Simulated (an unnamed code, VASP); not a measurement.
# BiPbIO2: VASP beside the unnamed code

Aim: how closely do two programs agree when they are given the same cell, functional and k mesh?

Calculated with the unnamed code; plane waves, with VASP 6.6.1 beside it; band structure at LDA, band structure at r2SCAN and band structure at LDA, spin-orbit coupling.

## 1. The structure

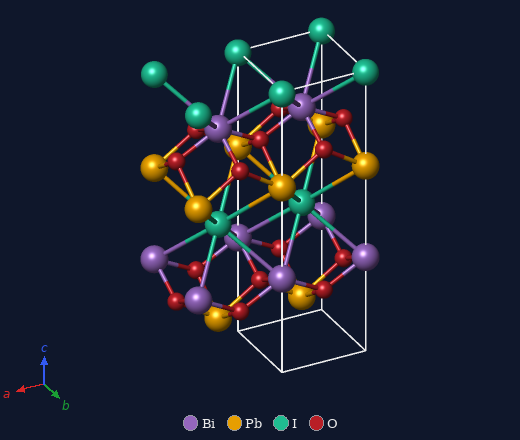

The cell as given, from a free direction (bismuth purple, lead orange, iodine teal, oxygen red). 2×1×1 cells are drawn. This picture shows the conventional cell, with its axes. Some periodic images of atoms are drawn too.

Structure file:

```xyz
5
Lattice="-2.0367 2.0367 6.9416 2.0367 -2.0367 6.9416 2.0367 2.0367 -6.9416" Properties=species:S:1:pos:R:3 pbc="T T T"
Bi    0.0000    0.0000    4.6401
Pb    0.0000    0.0000    9.1570
I     0.0000    0.0000   13.7909
O     2.0367    0.0000    3.5601
O     0.0000    2.0367    3.5601
```

## 2. VASP: band structure, LDA

Levels along a path test the potential and the projectors away from the mesh points.

Lines of VASP's logs that name or quote its potential files are left out.

INCAR

```
SYSTEM = BiPbIO2
PREC = Accurate
ENCUT = 460
EDIFF = 1E-06
NELM = 100
ISMEAR = 0
SIGMA = 0.03
LREAL = .FALSE.
ALGO = Normal
GGA = CA
NBANDS = 39
LORBIT = 11
LWAVE = .FALSE.
LCHARG = .FALSE.
KPAR = 4
```

POSCAR

```
BiPbIO2
1.0
   -2.0367310000      2.0367310000      6.9416400000
    2.0367310000     -2.0367310000      6.9416400000
    2.0367310000      2.0367310000     -6.9416400000
Bi Pb I O
1 1 1 2
Direct
    0.3342220000      0.3342220000      0.0000000000
    0.6595680000      0.6595680000      0.0000000000
    0.9933470000      0.9933470000      0.0000000000
    0.2564310000      0.7564310000      0.5000000000
    0.7564310000      0.2564310000      0.5000000000
```

KPOINTS

```
Automatic mesh
0
Gamma
8 8 8
0 0 0
```

KPOINTS_OPT

```
Line mode
8
Line-mode
Reciprocal
  0.00000000   0.00000000   0.00000000 GAMMA
  0.00000000   0.00000000   0.50000000 X

  0.00000000   0.00000000   0.50000000 X
 -0.04304405   0.04304405   0.50000000 Y

 -0.04304405   0.04304405   0.50000000 Y
 -0.27152203   0.27152203   0.27152203 S

 -0.27152203   0.27152203   0.27152203 S
  0.00000000   0.00000000   0.00000000 GAMMA

  0.00000000   0.00000000   0.00000000 GAMMA
  0.50000000   0.50000000  -0.50000000 Z

  0.50000000   0.50000000  -0.50000000 Z
  0.27152203   0.72847797  -0.27152203 S1

  0.27152203   0.72847797  -0.27152203 S1
  0.00000000   0.50000000   0.00000000 N

  0.00000000   0.50000000   0.00000000 N
  0.25000000   0.25000000   0.25000000 P

  0.25000000   0.25000000   0.25000000 P
  0.50000000   0.50000000  -0.04304405 Y1

  0.50000000   0.50000000  -0.04304405 Y1
  0.50000000   0.50000000  -0.50000000 Z

  0.00000000   0.00000000   0.50000000 X
  0.25000000   0.25000000   0.25000000 P
```

PAW data sets: Bi_d, Pb_d, I and O (LDA family, release 64).

Run with:

```
> mpirun -np 4 vasp_std
```

Numbers of over 12 decimals in the logs are rounded to 6 here.

Output:

```text
[banner, memory and clock lines left out]
running    4 mpi-ranks, on    1 nodes
 distrk:  each k-point on    1 cores,    4 groups
 distr:  one band on    1 cores,    1 groups

 POSCAR found type information on POSCAR BiPbI O
 POSCAR found :  4 types and       5 ions
 LDA part: xc-table for (Slater(with rela. corr.)+CA(PZ))
 , standard interpolation
 POSCAR, INCAR and KPOINTS ok, starting setup
 FFT: planning ... GRIDC
 FFT: planning ... GRID_SOFT
 FFT: planning ... GRID
 WAVECAR not read
 entering main loop
       N       E                     dE             d eps       ncg     rms          rms(c)
DAV:   1     0.510862943667E+03    0.51086E+03   -0.20498E+04  4602   0.122E+03
DAV:   2     0.362405153700E+02   -0.47462E+03   -0.43861E+03  4726   0.376E+02
DAV:   3    -0.289140973500E+02   -0.65155E+02   -0.62737E+02  5599   0.150E+02
DAV:   4    -0.320154981864E+02   -0.31014E+01   -0.30855E+01  5477   0.347E+01
DAV:   5    -0.321498485879E+02   -0.13435E+00   -0.13433E+00  6656   0.747E+00    0.121E+01
DAV:   6    -0.281111684309E+02    0.40387E+01   -0.11530E+01  6855   0.370E+01    0.608E+00
DAV:   7    -0.278136119593E+02    0.29756E+00   -0.23803E+00  5940   0.992E+00    0.276E+00
DAV:   8    -0.277702645018E+02    0.43347E-01   -0.62267E-01  5458   0.367E+00    0.960E-01
DAV:   9    -0.277555927320E+02    0.14672E-01   -0.17813E-02  7023   0.139E+00    0.315E-01
DAV:  10    -0.277562443706E+02   -0.65164E-03   -0.67951E-03  6070   0.655E-01    0.155E-01
DAV:  11    -0.277560119195E+02    0.23245E-03   -0.99051E-04  7511   0.237E-01    0.360E-02
DAV:  12    -0.277560195862E+02   -0.76667E-05   -0.15951E-04  6023   0.756E-02    0.273E-02
DAV:  13    -0.277560170335E+02    0.25528E-05   -0.19078E-05  6877   0.240E-02    0.908E-03
DAV:  14    -0.277560169152E+02    0.11823E-06   -0.12889E-06  3803   0.888E-03
   1 F= -.27756017E+02 E0= -.27756017E+02  d E =-.140107E-18
 Start KPOINTS_OPT (optional k-point list driver)
k-point batch [1-59\88]
       N       E                     dE             ncg
DAV:   1     0.123064647733E+05   -0.42204E+05     4609
DAV:   2    -0.149048136964E+05   -0.27211E+05     4671
DAV:   3    -0.186266080274E+05   -0.37218E+04     5676
DAV:   4    -0.188062473693E+05   -0.17964E+03     5494
DAV:   5    -0.188137547929E+05   -0.75074E+01     6611
DAV:   6    -0.188139420935E+05   -0.18730E+00     6095
DAV:   7    -0.188139475690E+05   -0.54755E-02     6707
DAV:   8    -0.188139476568E+05   -0.87823E-04     6095
DAV:   9    -0.188139476585E+05   -0.16338E-05     3542
DAV:  10    -0.188139476590E+05   -0.48686E-06     3512
k-point batch [60-88\88]
       N       E                     dE             ncg
DAV:   1     0.270868106112E+05   -0.34468E+05     2262
DAV:   2     0.137899988134E+05   -0.13297E+05     2334
DAV:   3     0.120320965678E+05   -0.17579E+04     2779
DAV:   4     0.119507753443E+05   -0.81321E+02     2701
DAV:   5     0.119472386695E+05   -0.35367E+01     3312
DAV:   6     0.119471534910E+05   -0.85178E-01     3004
DAV:   7     0.119471510084E+05   -0.24827E-02     3336
DAV:   8     0.119471509662E+05   -0.42133E-04     2964
DAV:   9     0.119471509654E+05   -0.80565E-06     1752
```

OUTCAR, selected parts (step 2):

```text
ion  position               nearest neighbor table
   1  0.334  0.334  0.000-   4 2.31   5 2.31   4 2.31   5 2.31   3 3.63   3 3.63   3 3.63   3 3.63
                             2 3.77   2 3.77   2 3.77   2 3.77
   2  0.660  0.660  0.000-   4 2.44   5 2.44   4 2.44   5 2.44   3 3.69   3 3.69   3 3.69   3 3.69
                             1 3.77   1 3.77   1 3.77   1 3.77
   3  0.993  0.993  0.000-   1 3.63   1 3.63   1 3.63   1 3.63   2 3.69   2 3.69   2 3.69   2 3.69

  LATTYP: Found a body centered tetragonal cell.
 ALAT       =     4.0734620000
 C/A-ratio  =     3.4082262213

 Subroutine GETGRP returns: Found  8 space group operations
 (whereof  8 operations were pure point group operations)

The static configuration has the point symmetry C_4v.

 Found     59 irreducible k-points:

   k-points           NKPTS =     59   k-points in BZ     NKDIM =     59   number of bands    NBANDS=     39

   dimension x,y,z NGX =    54 NGY =   54 NGZ =   54
   dimension x,y,z NGXF=   108 NGYF=  108 NGZF=  108

   ENCUT  =  460.0 eV  33.81 Ry    5.81 a.u.  13.14 13.14 13.14*2*pi/ulx,y,z

   NELECT =      48.0000    total number of electrons

 k-points in reciprocal lattice and weights: Automatic mesh
   0.00000000  0.00000000  0.00000000       0.002
   0.12500000 -0.00000000  0.00000000       0.016
   0.25000000 -0.00000000  0.00000000       0.016
   0.37500000 -0.00000000  0.00000000       0.016
   0.50000000 -0.00000000  0.00000000       0.008
   0.12500000  0.12500000  0.00000000       0.016
   0.25000000  0.12500000  0.00000000       0.031
   0.37500000  0.12500000  0.00000000       0.031
   0.50000000  0.12500000  0.00000000       0.031
[...]
-0.37500000 -0.37500000  0.37500000       0.004
   0.50000000  0.50000000  0.50000000       0.002

 average (electrostatic) potential at core
       1-105.9526       2 -91.3420       3 -90.6893       4 -70.6334       5 -70.6334

 E-fermi :   4.6203

 k-point     1 :       0.0000    0.0000    0.0000
  band No.  band energies     occupation
    ...
     20       2.9153      2.00000
     21       2.9153      2.00000
     22       3.9509      2.00000
     23       3.9509      2.00000
     24       3.9512      2.00000
     25       6.1023      0.00000
     26       8.7966      0.00000
     27       9.4897      0.00000
     28       9.4897      0.00000
     29      10.4408      0.00000
    ...

 k-point     2 :       0.1250   -0.0000    0.0000
  band No.  band energies     occupation
    ...
     20       2.8680      2.00000
     21       3.0620      2.00000
     22       3.5996      2.00000
     23       4.0123      2.00000
     24       4.1114      2.00000
     25       6.6021      0.00000
     26       8.5007      0.00000
     27       9.2062      0.00000
     28       9.4214      0.00000
     29      10.2303      0.00000
    ...

 k-point     3 :       0.2500   -0.0000    0.0000
  band No.  band energies     occupation
    ...
     20       2.5599      2.00000
     21       3.1604      2.00000
     22       3.6862      2.00000
     23       4.1717      2.00000
     24       4.1758      2.00000
     25       7.2634      0.00000
     26       8.2890      0.00000
     27       8.8460      0.00000
     28       9.3292      0.00000
     29      10.1501      0.00000
    ...

  Total       -4.2994526     -4.2994526     -3.5316890      0.0000000      0.0000000      0.0000000
  in kB      -59.8045632    -59.8045632    -49.1251177      0.0000000      0.0000000      0.0000000
  external PRESSURE =     -56.2447480 kB  Pullay stress =       0.0000000 kB

  energy-cutoff  :      460.00
  volume of cell :      115.18
      direct lattice vectors                 reciprocal lattice vectors
    -2.036731000  2.036731000  6.941640000     0.000000000  0.245491427  0.072029088
     2.036731000 -2.036731000  6.941640000     0.245491427  0.000000000  0.072029088
     2.036731000  2.036731000 -6.941640000     0.245491427  0.245491427  0.000000000

 POSITION                                       TOTAL-FORCE (eV/Angst)
 -----------------------------------------------------------------------------------
      0.00000      0.00000      4.64010        -0.000000     -0.000000     -0.556119
      0.00000      0.00000      9.15697        -0.000000     -0.000000      0.592364
      0.00000      0.00000     13.79091         0.000000      0.000000     -0.094151
      2.03673     -0.00000      3.56010         0.000000      0.000000      0.028953
     -0.00000      2.03673      3.56010         0.000000      0.000000      0.028953
 -----------------------------------------------------------------------------------
    total drift:                               -0.000001     -0.000001      0.000052

  FREE ENERGIE OF THE ION-ELECTRON SYSTEM (eV)
  ---------------------------------------------------
  free  energy   TOTEN  =       -27.7560169152 eV

  energy  without entropy=      -27.7560169152  energy(sigma->0) =      -27.75601692

 total charge
# of ion       s       p       d       tot
------------------------------------------
    1        1.614   0.907  10.004  12.524
    2        1.463   0.490   9.858  11.810
    3        1.513   2.777   0.010   4.300
    4        1.573   3.356   0.000   4.928
    5        1.573   3.356   0.000   4.928
--------------------------------------------------
tot          7.736  10.885  19.871  38.492

[... 3 further parts left out ...]
```

The run ends at a pressure of -5.62 GPa, with forces up to 0.59 eV/Å.

## 3. The unnamed code: band structure, LDA

The unnamed code runs on its default PAW (the set named soft_2) files.

The same cell, functional (in two slightly different forms), mesh and smearing now go to the unnamed code, which takes its cutoff from its data sets.

input.yaml

```yaml
crystal:
  lattice:
    - [-2.036731, 2.036731, 6.94164]
    - [2.036731, -2.036731, 6.94164]
    - [2.036731, 2.036731, -6.94164]
  atoms:
    - { symbol: Bi, position: [0.334222, 0.334222, 0.0] }
    - { symbol: Pb, position: [0.659568, 0.659568, 0.0] }
    - { symbol: I, position: [0.993347, 0.993347, 0.0] }
    - { symbol: O, position: [0.256431, 0.756431, 0.5] }
    - { symbol: O, position: [0.756431, 0.256431, 0.5] }
hamiltonian:
  xc: lda
  pseudopotentials: { kind: paw }
kpoints:
  mp_grid: { grid: [8, 8, 8] }
  band_path:
    path:
      - [0.0, 0.0, 0.0]
      - [0.0, 0.0, 0.21429]
      - [0.0, 0.0, 0.42857]
      - [-0.00615, 0.00615, 0.5]
      - [-0.0246, 0.0246, 0.5]
      - [-0.04304, 0.04304, 0.5]
      - [-0.10832, 0.10832, 0.43472]
      - [-0.20624, 0.20624, 0.3368]
      - [-0.27152, 0.27152, 0.27152]
      - [-0.15516, 0.15516, 0.15516]
      - [-0.03879, 0.03879, 0.03879]
      - [0.07143, 0.07143, -0.07143]
      - [0.28571, 0.28571, -0.28571]
      - [0.5, 0.5, -0.5]
      - [0.43472, 0.56528, -0.43472]
      - [0.3368, 0.6632, -0.3368]
      - [0.27152, 0.72848, -0.27152]
      - [0.15516, 0.63056, -0.15516]
      - [0.03879, 0.53264, -0.03879]
      - [0.03571, 0.46429, 0.03571]
      - [0.14286, 0.35714, 0.14286]
      - [0.25, 0.25, 0.25]
      - [0.32143, 0.32143, 0.16627]
      - [0.42857, 0.42857, 0.04068]
      - [0.5, 0.5, -0.04304]
      - [0.5, 0.5, -0.23888]
      - [0.5, 0.5, -0.36944]
      - [0.5, 0.5, -0.43472]
      - [0.03571, 0.03571, 0.46429]
      - [0.14286, 0.14286, 0.35714]
      - [0.25, 0.25, 0.25]
    npoints: 1
scf:
  occupations: { method: gaussian, width: 0.03 }
  n_extra_bands: 8
output:
  forces: true
  stress: true
  eigenvalues: true
```

Run with:

```
> dft run input.yaml --threads 2 --pin off --max-ram 4608MiB --backend cpu --events-out ev --progress --plain --runs-dir out
```

Output:

```text
basis.fft_grid_basis auto: the FFT boxes are laid along the combinations [[1, 0, 1], [0, 1, 1], [0, 0, 1]] of the cell's own vectors, 4.073, 4.073 and 7.516 Å long. The dense box has 30×30×54 points. Along the cell's own vectors, as sized, it would have 54×54×54, 3.24 times as many. Of the 8 symmetry operations that the crystal satisfies within crystal.symmetry.tolerance (time reversal apart; of a slab, those that ke [...]
scf.n_extra_bands = 8 over 29 filled bands (N_el = 58.0): the run solves 37 bands
Engine: dft, aarch64-unknown-linux-gnu
Pseudopotentials: kind: paw
Pseudopotential: Bi, paw, valence charge 15, recommended cutoff 420 eV (normal), Bi.paw
Pseudopotential: Pb, paw, valence charge 14, recommended cutoff 420 eV (normal), Pb.paw
Pseudopotential: I, paw, valence charge 17, recommended cutoff 420 eV (normal), I.paw
Pseudopotential: O, paw, valence charge 6, recommended cutoff 420 eV (normal), O.paw
Functional definition: SPW92
  exchange = slater_x
  correlation = pw_c
Crystal: 5 atoms, lattice volume = 115.183 Å³
Basis set: ecut = 420 eV, 2251 PW (Γ), FFT grids on a1+a3, a2+a3, a3
Bands: 37, of which v1, the nominal top of the filled ones, is band 29 counted from 1 (28 counted from 0)
Symmetry: 8 space group operations
Space group: I4mm (ITA 107), of the structure as read, at distance tolerance 4.9e-5 Å
k-points: 59 of 512 (time reversal used)
Non-local potential: Bi, projectors of the file, l = 0: 2, l = 1: 2, l = 2: 2, l = 3: 2
Non-local potential: Pb, projectors of the file, l = 0: 2, l = 1: 2, l = 2: 2, l = 3: 2
Non-local potential: I, projectors of the file, l = 0: 2, l = 1: 2, l = 2: 2, l = 3: 2
Non-local potential: O, projectors of the file, l = 0: 2, l = 1: 2, l = 2: 1
PAW form: soft (Blöchl's): semilocal exchange-correlation on the pseudo side does not see the compensation charge
PAW frozen core: Bi, regenerated for the run's functional, and the local potential with it (the file was generated under x = pbe(κ = 0.804, μ = 0.219515), c = pbe(β = 0.066725))
PAW frozen core: Pb, regenerated for the run's functional, and the local potential with it (the file was generated under x = pbe(κ = 0.804, μ = 0.219515), c = pbe(β = 0.066725))
PAW frozen core: I, regenerated for the run's functional, and the local potential with it (the file was generated under x = pbe(κ = 0.804, μ = 0.219515), c = pbe(β = 0.066725))
PAW frozen core: O, regenerated for the run's functional, and the local potential with it (the file was generated under x = pbe(κ = 0.804, μ = 0.219515), c = pbe(β = 0.066725))
PAW one-centre angular grid: Bi, 590 points (default); XC on 64 Gauss nodes
PAW one-centre angular grid: Pb, 590 points (default); XC on 64 Gauss nodes
PAW one-centre angular grid: I, 590 points (default); XC on 64 Gauss nodes
PAW one-centre angular grid: O, 110 points (default); XC on 64 Gauss nodes
Initial density: superposition of atomic densities (neutral atoms: chi_scale 0, normalization atom), corrected by the library's trained network
Initial wavefunctions: pseudopotential atomic-orbital guess
Functional: x = slater, c = lda
SCF iter   1: F=—  HF=-32154.992919 eV  |F-HF|=—  |Δ(HF+E_count)|=         —  Δρ=1.24e-2  dr2=1.73e-1  ethr=1.77e-3  ⟨swp⟩=7.8  Hψ=10885  notcnv=0  defer=17
preconditioner: auto → Resta (q_TF=auto, 2.433 Å⁻¹)  ε∞=3.1  [insulator: Δε(μ)=1.560 eV  Ē_g=16.523 eV  σ=0.030 eV  W_gap=1.00  n_scr=32 (ndim 8)  ℏωp=24.0 eV  f_vac=0.011  D(μ)=0.00/eV (n_scr^D=0)  ε∞_Penn≈3.1]
SCF iter   2: F=—  HF=-32154.965103 eV  |F-HF|=—  |Δ(HF+E_count)|=   2.78e-2  Δρ=7.13e-3  dr2=6.09e-2  ethr=2.98e-4  ⟨swp⟩=2.6  Hψ=4230  notcnv=0  defer=109
SCF iter   3: F=—  HF=-32154.954230 eV  |F-HF|=—  |Δ(HF+E_count)|=   1.09e-2  Δρ=1.96e-3  dr2=4.04e-3  ethr=1.05e-4  ⟨swp⟩=2.3  Hψ=2941  notcnv=0  defer=111
SCF iter   4: F=—  HF=-32154.953080 eV  |F-HF|=—  |Δ(HF+E_count)|=   1.15e-3  Δρ=4.52e-4  dr2=2.16e-4  ethr=6.96e-6  ⟨swp⟩=2.4  Hψ=3497  notcnv=0  defer=111
SCF iter   5: F=—  HF=-32154.953045 eV  |F-HF|=—  |Δ(HF+E_count)|=   3.52e-5  Δρ=7.34e-5  dr2=6.49e-6  ethr=3.72e-7  ⟨swp⟩=2.0  Hψ=2561  notcnv=0  defer=111
SCF iter   6: F=—  HF=-32154.953048 eV  |F-HF|=—  |Δ(HF+E_count)|=   3.26e-6  Δρ=2.10e-5  dr2=4.76e-7  ethr=1.12e-8  ⟨swp⟩=2.1  Hψ=3024  notcnv=0  defer=111
SCF iter   7: F=-32154.953049 eV  HF=-32154.953049 eV  |F-HF|=3.55e-9  |Δ(HF+E_count)|=   1.41e-7  Δρ=3.58e-6  dr2=1.80e-8  ethr=1.72e-10  ⟨swp⟩=11.5  Hψ=11421  notcnv=0
SCF 1 converged in 7 iterations: F = -32154.953049 eV  dr2 = 1.80e-8
  greatest PAW one-centre occupation: 1.000 electrons in one spin orbital (limit 2), on the I atom at site 2 (counted from 0), in its partial waves of l = 2
NSCF: frozen V_eff on 31 k-points
SCF converged after 7 iterations
Free energy (F): -32154.953049 eV
Harris-Foulkes:  -32154.953049 eV  (|F-HF|=3.55e-9)
Internal energy: -32154.953049 eV  (E = F + TS)
E sigma→0 (E₀):  -32154.953049 eV
Fermi energy:    8.439912 eV
--- Per-component energies (eV) ---
  E_band       = -525.011854
  E_kinetic    = 1123.342374
  E_local      = -5204.656436  (includes V_loc(G=0)·N_el)
  E_nonlocal   = 936.216321
  E_hartree    = 2164.295691
  E_xc         = -641.631862
  E_vxc        = -592.665939  (∫ρ·V_xc dr)
  E_paw        = -25407.294848  (= ΣΔE_a)
  E_vpaw       = -1115.851188  (= ΣTr[D̂ρ^β])
  E_aug_tail   = 0.004662  (compensation charges beyond the density's cutoff)
  E_ewald      = -5126.121410
  E_core_change = 0.892460  (= ΣΔE_core)
  E_smearing   = -0.000000  (= −TS)
  E_closure    = 0.000000  (closes the sum)
  Σ components = -32154.953049   (vs F -32154.953049, Δ=0.00e0)
--- Forces (eV/Å), atoms counted from 1 ---
  atom   1  Bi     0.00000000     0.00000000    -0.63335115
  atom   2  Pb    -0.00000000     0.00000000     0.63734361
  atom   3  I     -0.00000000     0.00000000    -0.09258758
  atom   4  O     -0.00000000     0.00000000     0.04431775
  atom   5  O      0.00000000    -0.00000000     0.04431775
  max |Σ_I F_I| component: 4.04e-5 eV/Å
--- Stress (GPa, compression-positive) ---
       -5.936857       0.000000      -0.000000
        0.000000      -5.936857      -0.000000
       -0.000000       0.000000      -4.800639
  P = ⅓ Tr σ = -5.5581 GPa (-55.581 kbar)
--- Band table (eV; the first three rows and the last of 59) ---
  k-point 0: bands = [... 25 lower, 6.1005, 7.1159, 7.1283, 7.1283, 9.2759, 11.9758, 12.6630, 12.6630, ... 4 higher]
  k-point 1: bands = [... 25 lower, 6.3341, 6.8603, 6.9176, 7.3378, 10.1036, 11.6612, 12.0111, 12.5610, ... 4 higher]
  k-point 2: bands = [... 25 lower, 6.4783, 6.5397, 6.9237, 7.3503, 9.9323, 11.3753, 11.8669, 12.7001, ... 4 higher]
  k-point 58: bands = [... 25 lower, 6.2923, 7.2017, 7.2635, 7.2635, 9.3558, 11.4157, 11.8175, 11.8175, ... 4 higher]
```

The job ended after 16 s (2 threads of Arm Neoverse V2, shared host; peak memory 0.49 GiB; 31 s of CPU time).

The column dr2 measures how far the density is from self-consistency, as an energy; F and HF (Harris–Foulkes) agree once it is small.

(Part 1 of 3 ends here.)

[Lines on the potential files, build, host, timing and source positions are cut from VASP's logs without a mark.]

[Logs are printed without paths, hosts, clocks, repeated set-up lines and the standing remarks that a program may print on its own settings, such as how far it seeks lower states.]

[Hosts, paths, dates, database ids (printed as entryN), source tags and the programs' standing remarks are cut or masked in the printed files.]
